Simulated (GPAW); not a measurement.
Two runs for the V K edge of atom 3 in VInO4 (Cmcm). Run A: GPAW, LDA + U (V 4 eV), full core hole (charged cell), 12-atom cell with 5.2 Å between holes, 3×3×3 k points, dipole transitions, Gaussian full width 1.01 eV up to 4 eV, rising linearly to 3.5 eV at 25 eV. Run B differs in one choice.

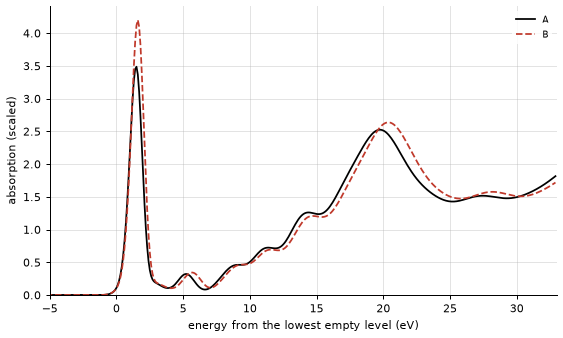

Energy from the lowest empty level; intensity scaled to a mean of 1 over the first 20 eV.

**Question.** What was changed?
a) the k mesh of the field
b) the volume of the cell
c) the broadening
d) the size of the supercell

(b): run B changes the volume scale from 1 to 0.94. Against the first run the r.m.s. difference is 14 %. The highest intensity below 24 eV goes from 1.5 eV (3.49) to 1.6 eV (4.20). Other settings could leave a like mark; this is the one that was changed.

What the underlying runs cost (GPAW, LDA+U, spin-polarised, VInO4, 12 atoms, cutoff 500 eV), all on 4 MPI ranks of Arm Neoverse V1, shared host:

| run | k-mesh | spectrum's k-mesh | empty bands | core hole | wall time |
| --- | --- | --- | --- | --- | --- |
| SCF | 3×3×2 | – | – | – | 55 s |
| core-level spectrum | 3×3×3 | 3×3×3 | 109 | FCH | 2.3 min |
| core-level spectrum | 3×3×3 | 3×3×3 | 104 | FCH | 2.2 min |

[Hosts, paths, dates, database ids (printed as entryN), source tags and the programs' standing remarks are cut or masked in the printed files.]

[Lists of maxima count a maximum above −3 eV only where it reaches 4 % of the highest in the window and stands out from its surroundings by 2 % of it (1.5 % where it reaches 55 %); shoulders and weaker maxima are passed over, and of the rest the first, up to two pre-edge ones and the few strongest are named.]
